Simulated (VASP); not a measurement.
Si: efg calculation

Si (P1, 4 atoms in the cell), computed with Kohn-Sham DFT of a periodic cell, PBE with dDsC, VASP PAW PBE potentials, materialsproject, no spin polarisation (VASP 6.6.1).

The structure derives from a Materials Project entry. Some settings of this run were made unusual or wrong on purpose.

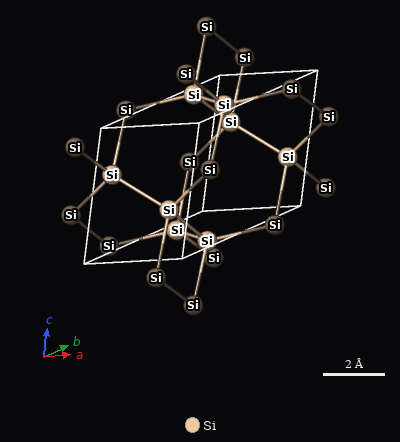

**Figure 1.** The structure as given in the input (ball-and-stick view of the cell of the calculation, set on other vectors, seen at an oblique angle; neighbours outside the cell are drawn fainter). Near neighbours in the crystal (not all of them lie inside the picture): Si has 4 Si at 2.29 to 2.46 Å.

### Outcome

| quantity | value |
| --- | --- |
| outcome | converged |
| space group (tolerance 0.01 Å) | P1 (1) |
| electrons treated | 16 |
| free energy | −22.4603 eV |
| dispersion energy | −0.8464 eV |
| Fermi energy of the self-consistent step | 6.152 eV |
| gap on the k-point mesh | 0.07 eV |
| pressure | −14.02 GPa |
| largest force (length of the vector) | 1.521 eV/Å |
| hardware | 1 thread of Intel Xeon (Emerald Rapids), 450 GiB of memory available, shared host |
| wall time | 15 s (CPU time 8 s; the host was busy) |
| peak memory | 0.11 GiB |

Some settings of this run were drawn to be unusual or wrong (NELM set to 54; ENCUT set to 45). It converged; results that depend on the unusual settings are not reference values.

### INCAR
```
SYSTEM = Si
PREC     = Accurate       ! precision mode
ENCUT    = 45             ! plane-wave cutoff, eV
EDIFF    = 1E-8           ! SCF threshold, eV
ISMEAR   = -1             ! smearing method
SIGMA    = 0.1            ! smearing width, eV
LREAL    = .False.        ! projectors in reciprocal space
LASPH    = .True.         ! aspherical terms in the spheres
NELM     = 54             ! most SCF steps
ALGO     = Fast           ! electronic algorithm
ISIF     = 2              ! what is computed and relaxed
LWAVE    = .False.        ! write WAVECAR
LCHARG   = .False.        ! write CHGCAR
GGA      = PE             ! functional
IVDW     = 4              ! dispersion correction
LEFG     = .True.
```

### KPOINTS
```
regular mesh
0
Gamma
  8 8 8
  0 0 0
```

### POSCAR
```
Si
1.0
   -3.3254442900      3.3254442900      1.9223856600
    3.3254442900     -3.3254442900      1.9223856600
    3.3254442900      3.3254442900     -1.9223856600
Si
4
Cartesian
   -2.0747247399      2.0982755363      1.9173874573
    2.1616219246     -2.1808629453      1.9694937206
    2.1123787456      2.0931510267      1.8890726389
    1.1461675817      1.2072426915     -0.0318193274
```

Launch command:
```bash
cat potpaw_PBE.64/Si/POTCAR > POTCAR
mpirun -np 1 vasp_std > vasp.out
```

### OSZICAR
```
N       E                     dE             d eps       ncg     rms          rms(c)
DAV:   1    -0.153098977289E+02   -0.15310E+02   -0.11978E+03  7684   0.149E+02
DAV:   2    -0.215534430598E+02   -0.62435E+01   -0.60662E+01  7808   0.373E+01
DAV:   3    -0.216285883541E+02   -0.75145E-01   -0.75084E-01  7556   0.352E+00
DAV:   4    -0.216288912994E+02   -0.30295E-03   -0.30288E-03  7448   0.212E-01
DAV:   5    -0.216288951596E+02   -0.38602E-05   -0.38589E-05  7532   0.158E-02    0.260E+01
RMM:   6    -0.215855353283E+02    0.43360E-01   -0.66414E-02  6252   0.122E+00    0.155E+01
RMM:   7    -0.216102815443E+02   -0.24746E-01   -0.10434E-01  6945   0.155E+00    0.285E-01
RMM:   8    -0.216126370995E+02   -0.23556E-02   -0.72894E-03  6592   0.417E-01    0.872E-02
RMM:   9    -0.216136768589E+02   -0.10398E-02   -0.14975E-03  6983   0.189E-01    0.325E-02
RMM:  10    -0.216138494947E+02   -0.17264E-03   -0.39694E-04  7195   0.893E-02    0.129E-02
RMM:  11    -0.216138523078E+02   -0.28130E-05   -0.46711E-05  7446   0.290E-02    0.478E-03
RMM:  12    -0.216138546490E+02   -0.23412E-05   -0.11676E-05  7560   0.126E-02    0.127E-03
RMM:  13    -0.216138547554E+02   -0.10646E-06   -0.17988E-06  7591   0.489E-03    0.355E-04
RMM:  14    -0.216138548305E+02   -0.75117E-07   -0.36864E-07  7350   0.188E-03    0.148E-04
RMM:  15    -0.216138548334E+02   -0.28449E-08   -0.67918E-08  6016   0.789E-04
   1 F= -.22460279E+02 E0= -.22458040E+02  d E =-.447682E-02
```

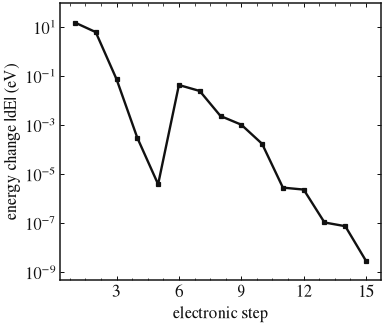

**Figure 2.** Convergence of the self-consistent field: energy change |dE| against the electronic step. It takes 15 electronic steps. The density is held fixed in the first few steps, and dE rises again when its update begins.

### Parts of OUTCAR
```
SYSTEM = Si
   PREC = Accurate
   ENCUT = 45
   EDIFF = 1E-8
   ISMEAR = -1
   LREAL = .False.
   LASPH = .True.
   NELM = 54
   ISIF = 2
   GGA = PE
   IVDW = 4
  IVDW =   4
  VDW_RADIUS =    50.000 A
  VDW_S6 aka ATT0 =    13.960
  VDW_SR aka BTT0 =     1.320

 ion  position               nearest neighbor table
   1  0.814  0.187  0.004-   2 2.29   2 2.37   4 2.44   3 2.46
   2  0.184  0.837  0.997-   1 2.29   4 2.31   1 2.37   3 2.38
   3  0.806  0.809  0.632-   4 2.33   4 2.33   2 2.38   1 2.46
   4  0.173  0.164  0.354-   2 2.31   3 2.33   3 2.33   1 2.44

  LATTYP: Found a body centered tetragonal cell.
 ALAT       =     6.6508885800
 C/A-ratio  =     0.5780838566

  Lattice vectors:

 A1 = (  -3.3254442900,   3.3254442900,   1.9223856600)
 A2 = (   3.3254442900,  -3.3254442900,   1.9223856600)
 A3 = (   3.3254442900,   3.3254442900,  -1.9223856600)

Analysis of symmetry for initial positions (statically):
=====================================================================
 Subroutine PRICEL returns:
 Original cell was already a primitive cell.

 Routine SETGRP: Setting up the symmetry group for a
 body centered tetragonal supercell.

 Subroutine GETGRP returns: Found  1 space group operations
 (whereof  1 operations were pure point group operations)
 out of a pool of 16 trial point group operations.

The static configuration has the point symmetry C_1 .

Analysis of symmetry for dynamics (positions and initial velocities):
=====================================================================
 Subroutine PRICEL returns:
 Original cell was already a primitive cell.

 Routine SETGRP: Setting up the symmetry group for a
 body centered tetragonal supercell.

 Subroutine GETGRP returns: Found  1 space group operations
 (whereof  1 operations were pure point group operations)
 out of a pool of 16 trial point group operations.

The dynamic configuration has the point symmetry C_1 .

 Subroutine INISYM returns: Found  1 space group operations
 (whereof  1 operations are pure point group operations),
 and found     1 'primitive' translations

----------------------------------------------------------------------------------------

                                     Primitive cell

  volume of cell :      85.0354

  direct lattice vectors                    reciprocal lattice vectors
    -3.325444290  3.325444290  1.922385660     0.000000000  0.150355849  0.260093492
     3.325444290 -3.325444290  1.922385660     0.150355849  0.000000000  0.260093492
     3.325444290  3.325444290 -1.922385660     0.150355849  0.150355849  0.000000000

  length of vectors
     5.080622607  5.080622607  5.080622607     0.300425542  0.300425542  0.212635281

  position of ions in fractional coordinates (direct lattice)
     0.814188000  0.186753000  0.003541000
     0.184347000  0.837265000  0.997107000
     0.806053000  0.808944000  0.632326000
     0.173240000  0.164057000  0.353849000

  ion indices of the primitive-cell ions
   primitive index   ion index
                 1           1
                 2           2
                 3           3
                 4           4

----------------------------------------------------------------------------------------

 KPOINTS: regular mesh

Automatic generation of k-mesh.
 Grid dimensions read from file:
 generate k-points for:    8    8    8

 Generating k-lattice:

  Cartesian coordinates                     Fractional coordinates (reciprocal lattice)
     0.000000000  0.018794481  0.032511687     0.125000000  0.000000000 -0.000000000
     0.018794481  0.000000000  0.032511687     0.000000000  0.125000000 -0.000000000
     0.018794481  0.018794481  0.000000000     0.000000000  0.000000000  0.125000000

  Length of vectors
     0.037553193  0.037553193  0.026579410

  Shift w.r.t. Gamma in fractional coordinates (k-lattice)
     0.000000000  0.000000000  0.000000000

 Subroutine IBZKPT returns following result:
 ===========================================

 Found    260 irreducible k-points:

 Following reciprocal coordinates:
            Coordinates               Weight
  0.000000  0.000000  0.000000      1.000000
  0.125000  0.000000  0.000000      2.000000
  0.125000  0.000000 -0.125000      2.000000
  0.000000  0.125000 -0.125000      2.000000
  0.000000  0.125000  0.000000      2.000000
  0.250000  0.000000  0.000000      2.000000
  0.250000  0.000000 -0.250000      2.000000
  0.000000  0.250000 -0.250000      2.000000
  0.000000  0.250000  0.000000      2.000000
  0.375000  0.000000  0.000000      2.000000
  0.375000  0.000000 -0.375000      2.000000
  0.000000  0.375000 -0.375000      2.000000
  0.000000  0.375000  0.000000      2.000000
  0.500000  0.000000  0.000000      1.000000
  0.500000  0.000000  0.500000      1.000000
  0.000000  0.500000  0.500000      1.000000
  0.000000  0.500000  0.000000      1.000000
  0.125000  0.125000  0.000000      2.000000
  0.250000  0.000000 -0.125000      2.000000
  0.125000  0.125000 -0.250000      2.000000
  0.000000  0.250000 -0.125000      2.000000
  0.250000  0.125000  0.000000      2.000000
  0.375000  0.000000 -0.250000      2.000000
  0.125000  0.250000 -0.375000      2.000000
 [... further k-points ...]
   k-points           NKPTS =    260   k-points in BZ     NKDIM =    260   number of bands    NBANDS=     12
   number of dos      NEDOS =    301   number of ions     NIONS =      4
   total plane-waves  NPLWV =   1728
   dimension x,y,z NGX =    12 NGY =   12 NGZ =   12
   dimension x,y,z NGXF=    24 NGYF=   24 NGZF=   24
   ions per type =               4
   NGX,Y,Z   is equivalent  to a cutoff of   3.93,  3.93,  3.93 a.u.
   NGXF,Y,Z  is equivalent  to a cutoff of   7.85,  7.85,  7.85 a.u.
 SYSTEM =  Si
   PREC   = accura    normal or accurate (medium, high low for compatibility)
   ISTART =      0    job   : 0-new  1-cont  2-samecut
   ICHARG =      2    charge: 1-file 2-atom 10-const
   ISPIN  =      1    spin polarized calculation?
   LNONCOLLINEAR =      F non collinear calculations
   LSORBIT =      F    spin-orbit coupling
   LASPH  =      T    aspherical Exc in radial PAW
   ENCUT  =   45.0 eV   3.31 Ry    1.82 a.u.   2.78  2.78  2.78*2*pi/ulx,y,z
   NELM   =     54;   NELMIN=  2; NELMDL= -5     # of ELM steps
   EDIFF  = 0.1E-07   stopping-criterion for ELM
   LREAL  =      F    real-space projection
   EDIFFG = 0.1E-06   stopping-criterion for IOM
   NSW    =      0    number of steps for IOM
   IBRION =     -1    ionic relax: 0-MD 1-quasi-New 2-CG
   NFREE  =      0    steps in history (QN), initial steepest desc. (CG)
   ISIF   =      2    stress and relaxation
   ISYM   =      2    0-nonsym 1-usesym 2-fastsym
   POTIM  = 0.5000    time-step for ionic-motion
   TEBEG  =    0.0;   TEEND  =   0.0 temperature during run
   PSTRESS=    0.0 pullay stress
   NELECT =      16.0000    total number of electrons
   NUPDOWN=      -1.0000    fix difference up-down
   EMIN   =  10.00;   EMAX   =-10.00  energy-range for DOS
   EFERMI =   0.00;   METHOD = LEGACY
   ISMEAR =    -1;   SIGMA  =   0.10  broadening in eV -4-tet -1-fermi 0-gaus
   EFERMI_NEDOS =   21; number of points for ismear=-14 and -15
   IALGO  =     68    algorithm
   IMIX   =      4    mixing-type and parameters
     AMIX     =   0.40;   BMIX     =  1.00
     AMIX_MAG =   1.60;   BMIX_MAG =  1.00
  volume/ion in A,a.u.               =      21.26       143.46
  Fermi-wavevector in a.u.,A,eV,Ry     =   0.938098  1.772748 11.973506  0.880028
  Thomas-Fermi vector in A             =   2.065276
   LORBIT       =      0    0 simple, 1 ext, 2 COOP (PROOUT), +10 PAW based schemes
   GGA     = PE    functional components
   LHFCALC =     F    Hartree Fock is set to
   AEXX    =    0.0000 exact exchange contribution
   IVDW    =     4    specifies the selected vdW correction
   LEPSILON=     F    determine dielectric tensor
   LRPA    =     F    only Hartree local field effects (RPA)
 non-spin polarized calculation
 RMM-DIIS sequential band-by-band and
  energy-cutoff  :       45.00
  volume of cell :       85.04
 maximum number of plane-waves:        74
   NGX =  5   NGY =  5   NGZ =  5

 number of electron      15.9999993 magnetization

 Free energy of the ion-electron system (eV)
  ---------------------------------------------------
  ext. energy  EPLUGINS =         0.00000000
  ---------------------------------------------------
  free energy    TOTEN  =       -21.61385483 eV

  energy without entropy =      -21.60937801  energy(sigma->0) =      -21.61161642

 E-fermi :   6.1518     XC(G=0):  -9.0845     alpha+bet :-11.2821

 val. band max:        6.1276068486   @ k =   0.5000   0.5000   0.5000
 cond. band min:       6.1963814528   @ k =   0.5000   0.5000   0.5000
 fundamental gap:      0.0687746042
 Fermi energy:         6.1517675502

 k-point     1 :       0.0000    0.0000    0.0000
  band No.  band energies     occupation
      1      -6.8704      2.00000
      2      -2.7721      2.00000
      3      -0.1451      2.00000
      4       0.0012      2.00000
      5       2.2946      2.00000
      6       4.3692      2.00000
      7       4.4353      2.00000
      8       5.5976      1.99219
      9       7.2150      0.00005
     10       7.2286      0.00004
     11       7.5832      0.00000
     12       8.3139      0.00000

 k-point     2 :       0.1250    0.0000    0.0000
  band No.  band energies     occupation
      1      -6.6849      2.00000
      2      -2.7866      2.00000
      3      -0.4148      2.00000
      4       0.1521      2.00000
      5       2.3164      2.00000
      6       3.3603      2.00000
      7       3.5274      2.00000
      8       5.1839      1.99987
      9       7.2045      0.00005
     10       7.6783      0.00000
     11       7.7603      0.00000
     12       9.3169      0.00000

 k-point     3 :       0.1250    0.0000   -0.1250
  band No.  band energies     occupation
      1      -6.6851      2.00000
      2      -2.7950      2.00000
      3      -0.2924      2.00000
      4       0.0242      2.00000
      5       2.3290      2.00000
      6       3.3758      2.00000
      7       3.5055      2.00000
      8       5.1854      1.99987
      9       7.1953      0.00006
     10       7.6595      0.00000
     11       7.8067      0.00000
     12       9.3048      0.00000

 k-point     4 :       0.0000    0.1250   -0.1250
  band No.  band energies     occupation
      1      -6.6867      2.00000
      2      -2.7754      2.00000
      3      -0.3889      2.00000
      4       0.1209      2.00000
      5       2.2877      2.00000
      6       3.3611      2.00000
      7       3.5505      2.00000
      8       5.1917      1.99986
      9       7.2271      0.00004
     10       7.6703      0.00000
     11       7.7146      0.00000
     12       9.3129      0.00000

 k-point     5 :       0.0000    0.1250    0.0000
  band No.  band energies     occupation
      1      -6.6869      2.00000
      2      -2.7841      2.00000
      3      -0.2657      2.00000
      4      -0.0044      2.00000
      5       2.2993      2.00000
      6       3.3774      2.00000
      7       3.5283      2.00000
      8       5.1884      1.99987
      9       7.2168      0.00005
     10       7.6342      0.00000
     11       7.7794      0.00000
     12       9.3021      0.00000

 [... the levels of 18 k-points are left out ...]

 k-point    24 :       0.1250    0.2500   -0.3750
  band No.  band energies     occupation
      1      -5.5447      2.00000
      2      -2.4005      2.00000
      3      -1.5728      2.00000
      4      -1.0021      2.00000
      5       1.5981      2.00000
      6       2.3336      2.00000
      7       3.0450      2.00000
      8       3.9838      2.00000
      9       7.0085      0.00038
     10       7.9260      0.00000
     11       8.7822      0.00000
     12      10.4356      0.00000

 [... further k-points ...]

------------------------ aborting loop because EDIFF is reached ----------------------------------------

  Hirshfeld-DOM and Hirshfeld charges and relative Volumes:
            ion         q(e)           q(e)           rel_vol
   -----------------------------------------------------------
      1     Si          0.024          0.009          0.925
      2     Si         -0.014         -0.009          0.941
      3     Si         -0.003          0.004          0.953
      4     Si         -0.008         -0.003          0.934

  dDsC method for vdW energy calculation

  Number of pair interactions contributing to vdW energy:   61178

  Edisp (eV):   -0.84642

  FORCE on cell =-STRESS in cart. coord.  units (eV):
  Direction    XX          YY          ZZ          XY          YZ          ZX
  --------------------------------------------------------------------------------------
  -------------------------------------------------------------------------------------
  Total      -7.52061    -8.90966    -5.88802     0.10924     0.75076    -0.79161
  in kB    -141.69803  -167.86946  -110.93784     2.05829    14.14531   -14.91489
  external pressure =     -140.17 kB  Pullay stress =        0.00 kB

 VOLUME and BASIS-vectors are now :
 -----------------------------------------------------------------------------
  energy-cutoff  :       45.00
  volume of cell :       85.04
      direct lattice vectors                 reciprocal lattice vectors
    -3.325444290  3.325444290  1.922385660     0.000000000  0.150355849  0.260093492
     3.325444290 -3.325444290  1.922385660     0.150355849  0.000000000  0.260093492
     3.325444290  3.325444290 -1.922385660     0.150355849  0.150355849  0.000000000

 POSITION                                       TOTAL-FORCE (eV/Angst)
 -----------------------------------------------------------------------------------
     -2.07472      2.09828      1.91739        -1.060260      0.741122      0.800653
      5.48707      1.14458      0.04711        -0.417472     -0.259011     -0.907642
      2.11238      2.09315      1.88907         0.969814      0.386600      0.058836
      1.14617      1.20724     -0.03182         0.507918     -0.868712      0.048153
 -----------------------------------------------------------------------------------
    total drift:                                0.002946     -0.003338      0.001529

  FREE ENERGIE OF THE ION-ELECTRON SYSTEM (eV)
  ---------------------------------------------------
  free  energy   TOTEN  =       -22.4602786783 eV

  energy  without entropy=      -22.4558018573  energy(sigma->0) =      -22.45804027

 Electric field gradients (V/A^2)
---------------------------------------------------------------------
 ion       V_xx      V_yy      V_zz      V_xy      V_xz      V_yz
---------------------------------------------------------------------
   1      27.434    20.914   -48.347   -10.210   -13.537   -21.010
   2      15.729    22.055   -37.785   -13.949   -11.865   -22.574
   3      25.883    19.906   -45.789   -30.748   -17.960   -18.221
   4      10.303    30.876   -41.179   -29.958   -16.122   -16.870
---------------------------------------------------------------------

 Electric field gradients after diagonalization (V/A^2)
 (convention: |V_zz| > |V_xx| > |V_yy|)
----------------------------------------------------------------------
 ion       V_xx      V_yy      V_zz     asymmetry (V_yy - V_xx)/ V_zz
----------------------------------------------------------------------
   1      34.931    22.252   -57.183       0.222
   2      35.100    14.100   -49.200       0.427
   3      53.800     4.890   -58.690       0.833
   4      52.487     1.205   -53.692       0.955
----------------------------------------------------------------------

           NMR quadrupolar parameters

 Cq : quadrupolar parameter    Cq=e*Q*V_zz/h
 eta: asymmetry parameters     (V_yy - V_xx)/ V_zz
 Q  : nuclear electric quadrupole moment in mb (millibarn)
----------------------------------------------------------------------
 ion       Cq(MHz)       eta       Q (mb)
----------------------------------------------------------------------
   1      -0.138       0.222       1.000
   2      -0.119       0.427       1.000
   3      -0.142       0.833       1.000
   4      -0.130       0.955       1.000
----------------------------------------------------------------------
```

### CONTCAR
```
Si
   1.00000000000000
    -3.3254442900000001    3.3254442900000001    1.9223856600000000
     3.3254442900000001   -3.3254442900000001    1.9223856600000000
     3.3254442900000001    3.3254442900000001   -1.9223856600000000
  Si
     4
Direct
     0.8141880000000938    0.1867529999989372    0.0035409999907117
     0.1843469999958103    0.8372649999993484    0.9971069999942799
     0.8060530000041410    0.8089440000064343    0.6323260000094635
     0.1732400000134433    0.1640570000179693    0.3538490000083598

  0.00000000E+00  0.00000000E+00  0.00000000E+00
  0.00000000E+00  0.00000000E+00  0.00000000E+00
  0.00000000E+00  0.00000000E+00  0.00000000E+00
  0.00000000E+00  0.00000000E+00  0.00000000E+00
```
